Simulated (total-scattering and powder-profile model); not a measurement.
# Small-angle scattering by a nanoparticle of RbMnO₄

A sphere 3 nm across, with 820 atoms, was cut from crystalline RbMnO₄, and its scattering of X-rays was summed over all pairs of atoms. It lies in vacuum.

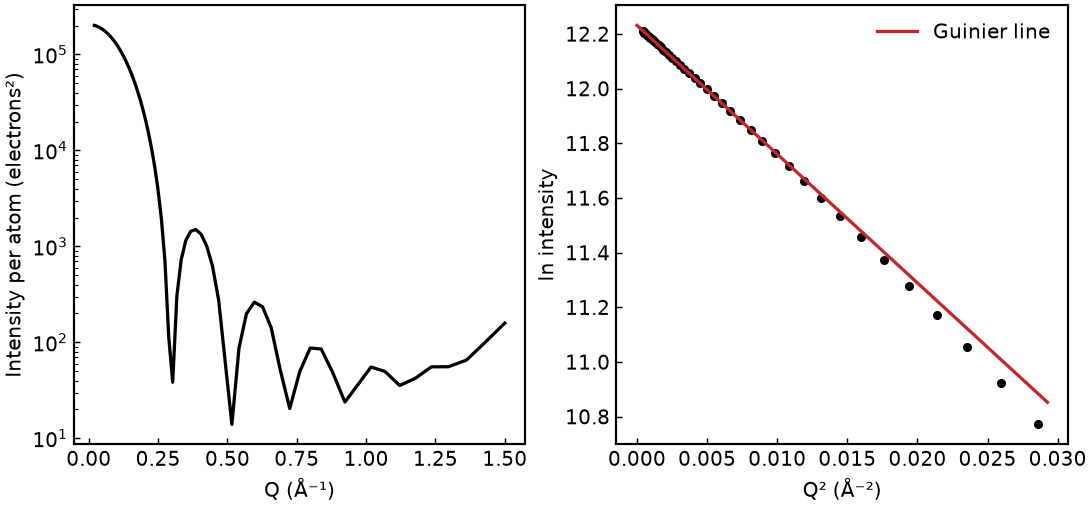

At small Q the intensity follows exp(−Q²R_g²/3). The slope of ln I against Q² is −47.1 Å², so R_g = √(3 × 47.1) = 11.9 Å; the atoms' positions give 11.7 Å. For a smooth sphere R_g = √(3/5) R, 11.6 Å for the radius of 15 Å. The first minimum, at 0.30 Å⁻¹, tells the size too: a sphere has it where QR = 4.49, so R = 15.0 Å.

Values given without a source come from calculations.
